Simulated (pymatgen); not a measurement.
# What a change of the lattice constants does to the lines of Mn₄Bi₃NO₁₅

Mn₄Bi₃NO₁₅ in the trigonal space group P3, with a = 5.031 Å and c = 13.332 Å (computed by DFT). Kinematic patterns for Cr Kα radiation (2.2910 Å), computed for this cell and for copies with all axes scaled by +1.0 % and +2.0 %.

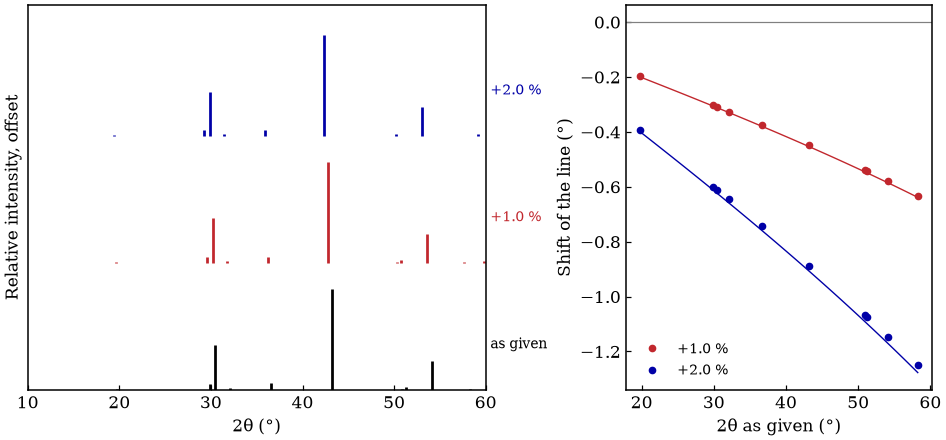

When every axis grows by 2.0 %, (002) at 19.79° moves by −0.39° and (21̄2) at 58.25° by −1.25°. Differentiating Bragg's law gives Δ(2θ) = −2 tan θ · Δd/d (the curves on the right), so the same strain shifts lines at high angles most. That's why lattice constants are best taken from them. Whether Mn₄Bi₃NO₁₅ takes this structure at room conditions isn't tested here.

What the underlying runs cost (pymatgen, X-ray powder pattern, Mn4Bi3NO15): 3 runs, 1.5 to 1.6 s each, on 1 thread of Arm Neoverse V1, shared host.
